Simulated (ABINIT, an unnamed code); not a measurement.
# Ho (P6_3/mmc): electron-phonon coupling, part 3 of 6

Wanted: the coupling constant λ of Ho (P6_3/mmc) at ambient pressure.

ABINIT 10.8.3; DFT PBE, scalar-relativistic, plane waves, PseudoDojo norm-conserving, 4f in core pseudopotentials.

So far. Step 4 (Self-consistent run for the response): The cell stands at -0.53 GPa: the relaxation ran with a smoothed and higher cutoff and on another k mesh. Step 5 (Linear response at Γ): The acoustic modes at Γ come out as far as 0.9 cm⁻¹ from zero, where they should vanish, a small numerical error. The relaxed cell has a = 3.584, c = 5.599 Å (conventional setting).

## Step 7: Interpolated phonon bands

anaddb transforms the dynamical matrices to force constants and back along the path; points of the mesh come back as solved, but for the sum rule and, in polar crystals, the LO-TO term at Γ; the rest is interpolation.

anaddb.abi reads:

```
ddb_filepath "all_DDB"
output_file "anaddb.abo"
outdata_prefix "anaddb"
ifcflag 1
ngqpt 4 4 2
nqshft 1
q1shft 0.0 0.0 0.0
asr 1
chneut 0
dipdip 0
dipquad 0
quadquad 0
enunit 0
eivec 0
nph1l 93
qph1l 
    0.0 0.0 0.0 1.0
    0.05 0.0 0.0 1.0
    0.1 0.0 0.0 1.0
    0.15 0.0 0.0 1.0
    0.2 0.0 0.0 1.0
    0.25 0.0 0.0 1.0
    0.3 0.0 0.0 1.0
    0.35 0.0 0.0 1.0
    0.4 0.0 0.0 1.0
    0.45 0.0 0.0 1.0
    0.5 0.0 0.0 1.0
    0.48333333 0.03333333 0.0 1.0
    0.46666667 0.06666667 0.0 1.0
    0.45 0.1 0.0 1.0
    0.43333333 0.13333333 0.0 1.0
    0.41666667 0.16666667 0.0 1.0
    0.4 0.2 0.0 1.0
    0.38333333 0.23333333 0.0 1.0
    0.36666667 0.26666667 0.0 1.0
    0.35 0.3 0.0 1.0
    0.33333333 0.33333333 0.0 1.0
    0.3 0.3 0.0 1.0
    0.26666667 0.26666667 0.0 1.0
    0.23333333 0.23333333 0.0 1.0
    0.2 0.2 0.0 1.0
    0.16666667 0.16666667 0.0 1.0
    0.13333333 0.13333333 0.0 1.0
    0.1 0.1 0.0 1.0
    0.06666667 0.06666667 0.0 1.0
    0.03333333 0.03333333 0.0 1.0
    0.0 0.0 0.0 1.0
    0.0 0.0 0.05 1.0
    0.0 0.0 0.1 1.0
    0.0 0.0 0.15 1.0
    0.0 0.0 0.2 1.0
    0.0 0.0 0.25 1.0
    0.0 0.0 0.3 1.0
    0.0 0.0 0.35 1.0
    0.0 0.0 0.4 1.0
    0.0 0.0 0.45 1.0
    0.0 0.0 0.5 1.0
    0.05 0.0 0.5 1.0
    0.1 0.0 0.5 1.0
    0.15 0.0 0.5 1.0
    0.2 0.0 0.5 1.0
    0.25 0.0 0.5 1.0
    0.3 0.0 0.5 1.0
    0.35 0.0 0.5 1.0
    0.4 0.0 0.5 1.0
    0.45 0.0 0.5 1.0
    0.5 0.0 0.5 1.0
    0.48333333 0.03333333 0.5 1.0
    0.46666667 0.06666667 0.5 1.0
    0.45 0.1 0.5 1.0
    0.43333333 0.13333333 0.5 1.0
    0.41666667 0.16666667 0.5 1.0
    0.4 0.2 0.5 1.0
    0.38333333 0.23333333 0.5 1.0
    0.36666667 0.26666667 0.5 1.0
    0.35 0.3 0.5 1.0
    0.33333333 0.33333333 0.5 1.0
    0.3 0.3 0.5 1.0
    0.26666667 0.26666667 0.5 1.0
    0.23333333 0.23333333 0.5 1.0
    0.2 0.2 0.5 1.0
    0.16666667 0.16666667 0.5 1.0
    0.13333333 0.13333333 0.5 1.0
    0.1 0.1 0.5 1.0
    0.06666667 0.06666667 0.5 1.0
    0.03333333 0.03333333 0.5 1.0
    0.0 0.0 0.5 1.0
    0.5 0.0 0.5 1.0
    0.5 0.0 0.45 1.0
    0.5 0.0 0.4 1.0
    0.5 0.0 0.35 1.0
    0.5 0.0 0.3 1.0
    0.5 0.0 0.25 1.0
    0.5 0.0 0.2 1.0
    0.5 0.0 0.15 1.0
    0.5 0.0 0.1 1.0
    0.5 0.0 0.05 1.0
    0.5 0.0 0.0 1.0
    0.33333333 0.33333333 0.5 1.0
    0.33333333 0.33333333 0.45 1.0
    0.33333333 0.33333333 0.4 1.0
    0.33333333 0.33333333 0.35 1.0
    0.33333333 0.33333333 0.3 1.0
    0.33333333 0.33333333 0.25 1.0
    0.33333333 0.33333333 0.2 1.0
    0.33333333 0.33333333 0.15 1.0
    0.33333333 0.33333333 0.1 1.0
    0.33333333 0.33333333 0.05 1.0
    0.33333333 0.33333333 0.0 1.0
```

mrgddb.in reads:

```
all_DDB
merged
8
dfpt_gammao_DDB
dfpt_qo_DS1_DDB
dfpt_qo_DS2_DDB
dfpt_qo_DS3_DDB
dfpt_qo_DS4_DDB
dfpt_qo_DS5_DDB
dfpt_qo_DS6_DDB
dfpt_qo_DS7_DDB
```

Run with:

```
mrgddb < mrgddb.in > mrgddb.log
OMP_NUM_THREADS=1 anaddb anaddb.abi > anaddb.log
```

Numbers of over 12 decimals in the logs are rounded to 6 here.

anaddb.abo, the main output file:

```text
[banners, grids, parts of the stress and lines that vanish by symmetry left out]
-outvars_anaddb: echo values of input variables ----------------------

 Flags :
[...]
Phonon wavevector (reduced coordinates) :  0.00000  0.00000  0.00000
 Phonon energies in Hartree :
[...]
Phonon frequencies in cm-1    :
-  0.000000E+00  0.000000E+00  0.000000E+00  6.534350E+01  6.534350E+01
-  1.108828E+02
[...]
Phonon wavevector (reduced coordinates) :  0.05000  0.00000  0.00000
 Phonon energies in Hartree :
[...]
Phonon frequencies in cm-1    :
-  9.407383E+00  9.880916E+00  1.569282E+01  6.585437E+01  6.699134E+01
-  1.109931E+02
[...]
Phonon wavevector (reduced coordinates) :  0.10000  0.00000  0.00000
 Phonon energies in Hartree :
[...]
Phonon frequencies in cm-1    :
-  1.862306E+01  1.938598E+01  3.092764E+01  6.746244E+01  7.135738E+01
-  1.112383E+02
[...]
Phonon wavevector (reduced coordinates) :  0.15000  0.00000  0.00000
 Phonon energies in Hartree :
[...]
Phonon frequencies in cm-1    :
-  2.746628E+01  2.814436E+01  4.526483E+01  7.032546E+01  7.712354E+01
-  1.113960E+02
[...]
Phonon wavevector (reduced coordinates) :  0.20000  0.00000  0.00000
 Phonon energies in Hartree :
[...]
Phonon frequencies in cm-1    :
-  3.577851E+01  3.583172E+01  5.828972E+01  7.450569E+01  8.296825E+01
-  1.111929E+02
[...]
Phonon wavevector (reduced coordinates) :  0.25000  0.00000  0.00000
 Phonon energies in Hartree :
[...]
Phonon frequencies in cm-1    :
-  4.224935E+01  4.342966E+01  6.959482E+01  7.977977E+01  8.802111E+01
-  1.104073E+02
  Phonon wavevector (reduced coordinates) :  0.30000  0.00000  0.00000
 Phonon energies in Hartree :
[...]
Phonon frequencies in cm-1    :
-  4.736160E+01  5.030752E+01  7.871356E+01  8.558672E+01  9.203792E+01
-  1.089547E+02
  Phonon wavevector (reduced coordinates) :  0.35000  0.00000  0.00000
 Phonon energies in Hartree :
[...]
Phonon frequencies in cm-1    :
-  5.123356E+01  5.627737E+01  8.504386E+01  9.116878E+01  9.542525E+01
-  1.069491E+02
  Phonon wavevector (reduced coordinates) :  0.40000  0.00000  0.00000
 Phonon energies in Hartree :
[...]
Phonon frequencies in cm-1    :
-  5.394441E+01  6.110536E+01  8.834284E+01  9.577370E+01  9.861549E+01
-  1.047444E+02
  Phonon wavevector (reduced coordinates) :  0.45000  0.00000  0.00000
 Phonon energies in Hartree :
[...]
Phonon frequencies in cm-1    :
-  5.555028E+01  6.437721E+01  8.957122E+01  9.879531E+01  1.010342E+02
-  1.029389E+02
  Phonon wavevector (reduced coordinates) :  0.50000  0.00000  0.00000
 Phonon energies in Hartree :
[...]
Phonon frequencies in cm-1    :
-  5.608226E+01  6.555984E+01  8.985109E+01  9.984671E+01  1.019213E+02
-  1.022244E+02
  Phonon wavevector (reduced coordinates) :  0.48333  0.03333  0.00000
 Phonon energies in Hartree :
[...]
Phonon frequencies in cm-1    :
-  5.666421E+01  6.573970E+01  8.975920E+01  9.978467E+01  1.017195E+02
-  1.019722E+02
  Phonon wavevector (reduced coordinates) :  0.46667  0.06667  0.00000
 Phonon energies in Hartree :
[...]
Phonon frequencies in cm-1    :
-  5.834017E+01  6.627846E+01  8.943305E+01  9.965946E+01  1.011260E+02
-  1.012243E+02
  Phonon wavevector (reduced coordinates) :  0.45000  0.10000  0.00000
 Phonon energies in Hartree :
[...]
Phonon frequencies in cm-1    :
-  6.092146E+01  6.717345E+01  8.876499E+01  9.961107E+01  1.000072E+02
-  1.001748E+02
[...]
Phonon wavevector (reduced coordinates) :  0.10000  0.00000  0.50000
 Phonon energies in Hartree :
[...]
Phonon frequencies in cm-1    :
-  5.100468E+01  5.100468E+01  5.269352E+01  5.269352E+01  8.453722E+01
-  8.453722E+01
  Phonon wavevector (reduced coordinates) :  0.15000  0.00000  0.50000
 Phonon energies in Hartree :
[...]
Phonon frequencies in cm-1    :
-  5.468038E+01  5.468038E+01  5.701414E+01  5.701414E+01  8.745565E+01
-  8.745565E+01
  Phonon wavevector (reduced coordinates) :  0.20000  0.00000  0.50000
 Phonon energies in Hartree :
[...]
Phonon frequencies in cm-1    :
-  5.901156E+01  5.901156E+01  6.083870E+01  6.083870E+01  9.094887E+01
-  9.094887E+01
  Phonon wavevector (reduced coordinates) :  0.25000  0.00000  0.50000
 Phonon energies in Hartree :
[...]
Phonon frequencies in cm-1    :
-  6.349825E+01  6.349825E+01  6.366850E+01  6.366850E+01  9.437568E+01
-  9.437568E+01
  Phonon wavevector (reduced coordinates) :  0.30000  0.00000  0.50000
 Phonon energies in Hartree :
[...]
Phonon frequencies in cm-1    :
-  6.549776E+01  6.549776E+01  6.771777E+01  6.771777E+01  9.718216E+01
-  9.718216E+01
  Phonon wavevector (reduced coordinates) :  0.35000  0.00000  0.50000
 Phonon energies in Hartree :
[...]
Phonon frequencies in cm-1    :
-  6.652228E+01  6.652228E+01  7.133447E+01  7.133447E+01  9.911636E+01
-  9.911636E+01
[...]
Phonon wavevector (reduced coordinates) :  0.33333  0.33333  0.05000
 Phonon energies in Hartree :
[...]
Phonon frequencies in cm-1    :
-  7.776647E+01  7.776647E+01  8.544437E+01  8.544437E+01  9.181609E+01
-  1.012354E+02
  Phonon wavevector (reduced coordinates) :  0.33333  0.33333  0.00000
 Phonon energies in Hartree :
[...]
Phonon frequencies in cm-1    :
-  8.086505E+01  8.086505E+01  8.256973E+01  8.256973E+01  9.174936E+01
-  1.012869E+02
-
```

Read from the output:

```
lowest frequency on the path : 0 cm⁻¹
```

Anaddb. The phonon branches at the labelled points (cm⁻¹):

```tsv
point	branch 1	branch 2	branch 3	branch 4	branch 5	branch 6
Γ	0	0	0	65	65	111
M	56	66	90	100	102	102
K	81	81	83	83	92	101
Γ	0	0	0	65	65	111
A	48	48	48	48	82	82
L	67	67	76	76	101	101
H	51	51	97	97	102	102
A	48	48	48	48	82	82
jump to L	67	67	76	76	101	101
M	56	66	90	100	102	102
jump to H	51	51	97	97	102	102
K	81	81	83	83	92	101
```

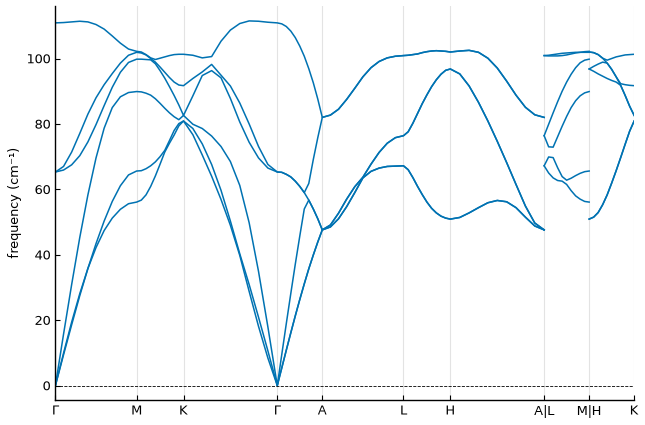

Phonon branches along the path.

All branches are real along the path.

## Step 8: Density of states

Sums over the zone need many more wavevectors than were solved, so the interpolation is sampled on a dense mesh.

anaddb.abi reads:

```
ddb_filepath "all_DDB"
output_file "anaddb.abo"
outdata_prefix "anaddb"
ifcflag 1
ngqpt 4 4 2
nqshft 1
q1shft 0.0 0.0 0.0
asr 1
chneut 0
dipdip 0
dipquad 0
quadquad 0
prtdos 2
ng2qpt 14 14 8
dosdeltae 4.5563e-06
ntemper 11
temperinc 100.0
tempermin 0.0
```

Run with:

```
OMP_NUM_THREADS=1 anaddb anaddb.abi > anaddb.log
```

anaddb.abo, the main output file:

```text
[banners, grids, parts of the stress and lines that vanish by symmetry left out]
-outvars_anaddb: echo values of input variables ----------------------

 Flags :
     ifcflag         1
 Miscellaneous information :
         asr         1
      chneut         0
 Interatomic Force Constants Inputs :
      dipdip         0
     dipquad         0
    quadquad         0
      ifcana         0
      ifcout         0
 Description of grid 1 :
        brav         1
       ngqpt         4         4         2
      nqshft         1
      q1shft
                     0.00000000E+00  0.00000000E+00  0.00000000E+00
 Phonon DOS information :
   dosdeltae  4.55630000E-06
    dossmear  4.55633525E-06
 Description of grid 2 (Fourier interp. or BZ sampling):
      ng2qpt        14        14         8
      ngrids         4
      q2shft         0.00000000E+00  0.00000000E+00  0.00000000E+00

================================================================================

 read the DDB information and perform some checks

  ==== Info on the Cryst% object ====
 Real(R)+Recip(G) space primitive vectors, cartesian coordinates (Bohr,Bohr^-1):
 R(1)=  6.7720639  0.0000000  0.0000000  G(1)=  0.1476655  0.0852547  0.0000000
 R(2)= -3.3860319  5.8647794  0.0000000  G(2)=  0.0000000  0.1705094  0.0000000
 R(3)=  0.0000000  0.0000000 10.5803279  G(3)=  0.0000000  0.0000000  0.0945150
 Unit cell volume ucvol=  4.2021529E+02 bohr^3
 Angles (23,13,12)=  9.00000000E+01  9.00000000E+01  1.20000000E+02 degrees
 Time-reversal symmetry is present
 Reduced atomic positions [iatom, xred, symbol]:
    1)    0.3333333  0.6666667  0.2500000  Ho
    2)    0.6666667  0.3333333  0.7500000  Ho

 DDB file with 8 blocks has been read.

================================================================================

 Calculation of the interatomic forces

       Homogeneous q point set in the B.Z.
 Grid q points  :       32
  1)   0.00000000E+00  0.00000000E+00  0.00000000E+00
  2)   2.50000000E-01  0.00000000E+00  0.00000000E+00
  3)   5.00000000E-01  0.00000000E+00  0.00000000E+00
  4)  -2.50000000E-01  0.00000000E+00  0.00000000E+00
  5)   0.00000000E+00  2.50000000E-01  0.00000000E+00
  6)   2.50000000E-01  2.50000000E-01  0.00000000E+00
  7)   5.00000000E-01  2.50000000E-01  0.00000000E+00
  8)  -2.50000000E-01  2.50000000E-01  0.00000000E+00
  9)   0.00000000E+00  5.00000000E-01  0.00000000E+00
 10)   2.50000000E-01  5.00000000E-01  0.00000000E+00
 11)   5.00000000E-01  5.00000000E-01  0.00000000E+00
 12)  -2.50000000E-01  5.00000000E-01  0.00000000E+00
 13)   0.00000000E+00 -2.50000000E-01  0.00000000E+00
 14)   2.50000000E-01 -2.50000000E-01  0.00000000E+00
[...]
26)   2.50000000E-01  5.00000000E-01  5.00000000E-01
 27)   5.00000000E-01  5.00000000E-01  5.00000000E-01
 28)  -2.50000000E-01  5.00000000E-01  5.00000000E-01
 29)   0.00000000E+00 -2.50000000E-01  5.00000000E-01
 30)   2.50000000E-01 -2.50000000E-01  5.00000000E-01
 31)   5.00000000E-01 -2.50000000E-01  5.00000000E-01
 32)  -2.50000000E-01 -2.50000000E-01  5.00000000E-01

 The interatomic forces have been obtained

================================================================================

 Calculation of phonon density of states

 Average speed of sound partial sums:     0.9161810085E-03 (at units)
-                                   =           2.0043 [km/s]

 Debye frequency from partial sums:     0.4767686151E-03 (Ha)
-                                 =     0.3136986791E+01 (THz)
-Debye temperature from partial sums:     0.1505516213E+03 (K)

 Average speed of sound:     0.9500725700E-03 (at units)
-                      =           2.0785 [km/s]

 Debye frequency from DOS:     0.4944053405E-03 (Ha)
-                        =     0.3253030869E+01 (THz)
-Debye temperature from DOS:     0.1561208587E+03 (K)

-
```

Numbers from this step:

```
share of modes beyond 3i cm⁻¹ on the dense interpolated mesh : 0
zero-point energy per atom                                   : 14.44 meV
heat capacity at 300 K                                       : 24.64 J/(mol atoms K)
vibrational entropy at 300 K                                 : 50.79 J/(mol atoms K)
```

The phonon density of states has structure finer than the step of the table below, so its rows give means over 10 cm⁻¹, whole bins alone (the curve runs from -30 to 141 cm⁻¹). Peaks (cm⁻¹: height): 57.0: 0.112, 101.0: 0.234.

Tetrahedra. Table of phonon density of states by wavenumber; means over each step:

```tsv
wavenumber (cm⁻¹)	phonon density of states (1/cm⁻¹/cell)
0	2.0e-5
10	5.9e-4
20	0.00371
30	0.00908
40	0.0199
50	0.0617
60	0.0928
70	0.0702
80	0.0882
90	0.0897
100	0.136
110	0.0270
120	0
```

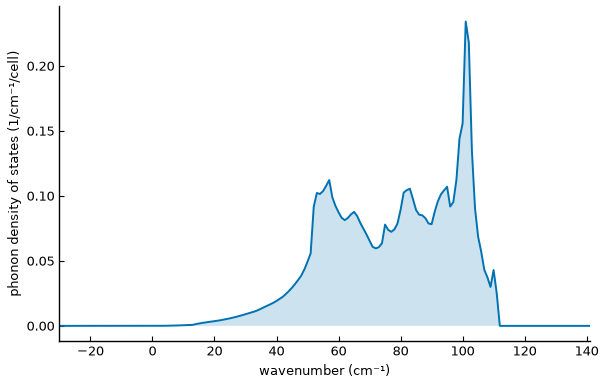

Phonon density of states against wavenumber.

Harmonic thermodynamic functions per atom, summed over the density of states scaled to three modes an atom; melting is ignored. Thermodynamic functions:

```tsv
T (K)	F_vib (meV/atom)	S (J/mol-atom/K)	C_V (J/mol-atom/K)
0	14.44	0	0
50	12.58	10.73	16.65
100	3.19	24.57	22.38
200	-31.58	40.87	24.26
300	-79.41	50.79	24.64
400	-135.9	57.9	24.77
500	-198.9	63.43	24.83
600	-267	67.96	24.87
700	-339.5	71.8	24.89
800	-415.7	75.12	24.9
900	-495.1	78.06	24.91
1000	-577.4	80.68	24.92
```

At 300 K the heat capacity has reached 99 % of the Dulong-Petit value.

## Step 9: Levels on a dense mesh

The coupling is a sum over pairs of states at the Fermi level and needs a much denser mesh than the density does.

nscf.abi reads:

```
# bands on a dense mesh
iscf -2
getden_filepath "gso_DEN"
tolwfr 1.0d-16
nbdbuf 2
prtwf 1

# basis, mesh and filling
ecut 21.0
ngkpt 24 24 12
nshiftk 1
shiftk 0.0 0.0 0.0
istwfk *1
occopt 7
tsmear 0.01
nband 18
nstep 100
diemac 1000000.0
prtebands 0
prtgsr 0

# cell and atoms
acell 3*1.0 Angstrom
rprim 
    3.583621872 0.0 0.0
    -1.791810936 3.103507578 0.0
    0.0 0.0 5.598868385
ntypat 1
znucl 67
natom 2
typat 1 1
xred 
    1/3 2/3 0.25
    2/3 1/3 0.75
pp_dirpath "./pseudo"
pseudos "Ho.upf"
```

Run with:

```
OMP_NUM_THREADS=1 mpirun -n 16 abinit nscf.abi > nscf.log
```

nscf.abo, the main output file:

```text
[banners, grids, parts of the stress and lines that vanish by symmetry left out]
- input  file    -> nscf.abi
- output file    -> nscf.abo
- root for input  files -> nscfi
[...]
Symmetries : space group P6_3/m m c (#194); Bravais hP (primitive hexag.)
[...]
mpw =        1956          nfft =       40500          nkpt =         427
[...]
== DATASET  1 ==================================================================
[...]
cutoff_energies: {ecut:  21.0, pawecutdg:  -1.0, }
[...]
-outvars: echo values of variables after computation
            acell      1.8897261259E+00  1.8897261259E+00  1.8897261259E+00 Bohr
================================================================================
```

[end of part 3 of 6]

[Host names and launcher messages were left out of these logs when they were recorded.]

[Logs are printed without paths, hosts, clocks, repeated set-up lines and the standing remarks that a program may print on its own settings, such as how far it seeks lower states.]

[Hosts, paths, dates, database ids (printed as entryN), source tags and the programs' standing remarks are cut or masked in the printed files.]
